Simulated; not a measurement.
# BaN2: properties at the relaxed cell

The task, for BaN2: compare with the cell as listed and measure the bulk modulus from energies at several volumes.

Computed with an electronic-structure code (DFT r2SCAN, scalar-relativistic, plane waves, PAW, unless a step's input says otherwise).

## (1) The system as given

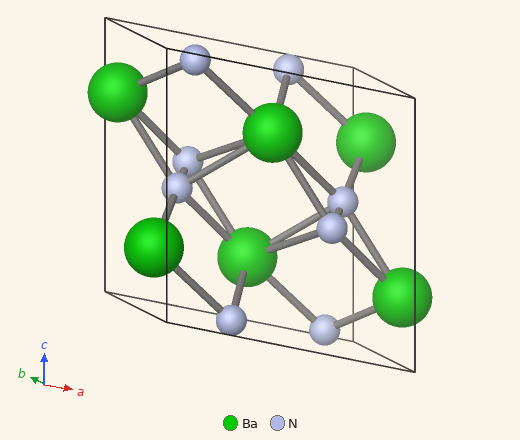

Start, viewed slightly off an axis; barium green, nitrogen light blue. The cell drawn here is the conventional one.

Structure file:

```cif
data_structure
_symmetry_space_group_name_H-M 'C2/c'
_symmetry_Int_Tables_number 15
_cell_length_a 7.1636
_cell_length_b 4.4069
_cell_length_c 7.2602
_cell_angle_alpha 90.000
_cell_angle_beta 104.757
_cell_angle_gamma 90.000
_cell_volume 221.64
loop_
_atom_site_label
_atom_site_type_symbol
_atom_site_symmetry_multiplicity
_atom_site_Wyckoff_symbol
_atom_site_fract_x
_atom_site_fract_y
_atom_site_fract_z
_atom_site_occupancy
Ba1 Ba 4 e 0.50000 0.70542 0.25000 1
N1 N 8 f 0.29701 0.14680 0.04502 1
```

This cell was relaxed beforehand with the same method: volume 18.47 Å³/atom, gap on the mesh none (metal).

## (2) Back to the database's cell

Contents of input.yaml:

```yaml
crystal:
  lattice:
    - [3.58725, -2.19815, 0.0]
    - [3.58725, 2.19815, 0.0]
    - [-1.85853, 0.0, 6.99667]
  atoms:
    - { symbol: Ba, position: [0.7996, 0.2004, 0.25] }
    - { symbol: Ba, position: [0.2004, 0.7996, 0.75] }
    - { symbol: "N", position: [0.1507, 0.4433, 0.0454] }
    - { symbol: "N", position: [0.5567, 0.8493, 0.4546] }
    - { symbol: "N", position: [0.8493, 0.5567, 0.9546] }
    - { symbol: "N", position: [0.4433, 0.1507, 0.5454] }
basis:
  ecutwfc: 500
kpoints:
  mp_grid: { grid: [10, 10, 6] }
hamiltonian:
  xc: r2scan
scf:
  occupations: { method: gaussian, width: 0.1 }
output:
  forces: true
  stress: true
  eigenvalues: true
  populations: true
```

The run is started by

```console
$ dft run input.yaml --threads 1 --pin off --max-ram 2560MiB --backend cpu --events-out ev --progress --plain --runs-dir out
```

The log of the run (excerpt; [...] marks lines left out):

```text
Warning: RAYON_NUM_THREADS=1 ignored (pool sized by the plan → 1); use --threads N
[...]
Pseudopotentials: kind: paw
Pseudopotential: Ba, paw, valence charge 10, recommended cutoff 500 eV (meta_gga), Ba.paw
Pseudopotential: N, paw, valence charge 5, recommended cutoff 500 eV (meta_gga), N.paw
Functional definition: r2SCAN
[...]
Crystal: 6 atoms, lattice volume = 110.342 Å³
Basis set: ecut = 500 eV, 2789 PW (Γ), exchange–correlation on 128×128×216 points (64 copies of the dense FFT grid, shifted against one another)
Bands: 26, of which v1, the nominal top of the filled ones, is band 20 counted from 1 (19 counted from 0)
Symmetry: 4 space group operations
Space group: C2/c (ITA 15), of the structure as read, at distance tolerance 4.8e-5 Å
k-points: 172 of 600
[...]
SCF iter   1: F=—  HF=-13472.011610 eV  |F-HF|=—  |Δ(HF+E_count)|=         —  Δρ=8.58e-3  dr2=4.87e-2  dr2_τ=4.97e-1  ethr=1.77e-3  ⟨swp⟩=8.0  Hψ=26034  notcnv=0
[...]
SCF iter   7: F=-13472.144878 eV  HF=-13472.144878 eV  |F-HF|=2.24e-8  |Δ(HF+E_count)|=   5.47e-7  Δρ=6.00e-6  dr2=5.20e-8  dr2_τ=1.68e-9  ethr=2.50e-10  ⟨swp⟩=7.9  Hψ=24092  notcnv=0
[...]
SCF converged after 7 iterations
Free energy (F): -13472.144878 eV
[...]
E sigma→0 (E₀):  -13472.136948 eV
Entropy (-TS):   -0.015860 eV (-2.643 meV/atom)
Fermi energy:    9.492033 eV
[...]
--- Forces (eV/Å), atoms counted from 1 ---
  atom   1  Ba     0.00000000     0.10217062     0.00000000
  atom   2  Ba     0.00000000    -0.10217062     0.00000000
  atom   3  N     -0.05306166     0.08514294    -0.10088842
  atom   4  N      0.05306166     0.08514294     0.10088842
  atom   5  N      0.05306166    -0.08514294     0.10088842
  atom   6  N     -0.05306166    -0.08514294    -0.10088842
[...]
--- Stress (GPa, compression-positive) ---
       -0.039000       0.000000      -0.131849
        0.000000      -0.230375       0.000000
       -0.131850       0.000000       0.006103
  P = ⅓ Tr σ = -0.0878 GPa (-0.878 kbar)
--- Band table (eV; the first three rows and the last of 172) ---
  k-point 0: bands = ["-19.3216", "-19.1626", "-13.9134", "-13.7154", "-4.4276", "-4.0161", "-4.0137", "-4.0042", "-3.9407", "-3.8612", "-1.4966", "-1.4759", "2.0491", "2.2950", "2.4163", "2.4596", "2.9035", "3.1272", "8.7314", "8.7818", "9.0521", "9.8737", "12.2454", "12.7077", [...]
--- Löwdin populations: 6 sites ---
  site symbol       q [e]
     0     Ba      8.2319
     1     Ba      8.2319
     2      N      5.5883
     3      N      5.5883
     4      N      5.5883
     5      N      5.5883
  spilling = 0.029571 (of n_electrons = 40.000000)
```

It took 1.9 min on 1 thread of Arm Neoverse V1, shared host; peak memory 0.86 GiB.

Per atom:

```csv
atom,Löwdin electrons
Ba1,8.23
Ba2,8.23
N3,5.59
N4,5.59
N5,5.59
N6,5.59
```

The Löwdin counts miss 1.18 of the 40 electrons, which the atomic orbitals do not span, so they are no charges.

## (3) The listed cell with its atoms relaxed

input.yaml, as its differences from that of step 2:

```diff
@@ -24,2 +24,5 @@
   eigenvalues: true
-  populations: true
+relax:
+  adjacent_minimum: "off"
+  f_tol: 0.01
+  max_steps: 40
```

The run is started by

```console
$ dft run input.yaml --threads 1 --pin off --max-ram 2560MiB --backend cpu --events-out ev --progress --plain --runs-dir out
```

The log of the run (excerpt; [...] marks lines left out):

```text
Warning: output.stress: scf.convergence.dr2_threshold = 1e-7 eV (the SCF's general default) is looser than the 6e-10 eV advised for a printed stress (1e-10 eV for each atom of the cell: 6). What an SCF threshold leaves in a stress goes as its square root, and in the free energy as the [...]
Warning: RAYON_NUM_THREADS=1 ignored (pool sized by the plan → 1); use --threads N
[...]
[... 4 set-up lines as earlier in the session ...]
[...]
Crystal: 6 atoms, lattice volume = 110.342 Å³
Basis set: ecut = 500 eV, 2789 PW (Γ), exchange–correlation on 128×128×216 points (64 copies of the dense FFT grid, shifted against one another)
Bands: 26, of which v1, the nominal top of the filled ones, is band 20 counted from 1 (19 counted from 0)
[... 2 set-up lines as earlier in the session ...]
[...]
  atom   3  N     -0.00196200     0.00665572    -0.00101545
  atom   4  N      0.00196200     0.00665572     0.00101545
  atom   5  N      0.00196200    -0.00665572     0.00101545
  atom   6  N     -0.00196200    -0.00665572    -0.00101545
[...]
--- Stress (GPa, compression-positive) ---
        0.078448       0.000000       0.094610
        0.000000       0.317930       0.000000
        0.094608       0.000000       0.301328
  P = ⅓ Tr σ = 0.2326 GPa (2.326 kbar)
--- Band table (eV; the first three rows and the last of 172) ---
[... band rows left out ...]
[...]
--- Relaxed structure (4 steps of the walk, 3 accepted, 0 SCFs on fresh bases) ---
  F+E_penalty+E_count = -13472.14711325 eV   max|allowed force component| = 6.673e-3 eV/Å
  atoms:
    - { symbol: Ba, position: [0.795892693578203, 0.20410730642179706, 0.25] }
    - { symbol: Ba, position: [0.20410730642179706, 0.7958926935782029, 0.75] }
    - { symbol: N, position: [0.15065957428191099, 0.4432178390799691, 0.04495834158707865] }
    - { symbol: N, position: [0.5567821609200311, 0.8493404257180893, 0.4550416584129214] }
    - { symbol: N, position: [0.8493404257180892, 0.5567821609200312, 0.9550416584129213] }
    - { symbol: N, position: [0.44321783907996903, 0.15065957428191099, 0.5449583415870787] }
```

Wall time 6.3 min (1 thread of Arm Neoverse V1, shared host); peak memory 0.89 GiB.

The steps of the relaxation:

```csv
step,E - E(step 1) (eV/cell),largest force component (eV/Å)
1,0.0000,0.1023
2,0.0167,0.3394
3,-0.0022,0.0290
4,-0.0022,0.0067
```

Step 1 is the start. Step 2 was tried and not accepted.

[end of part 1 of 2]
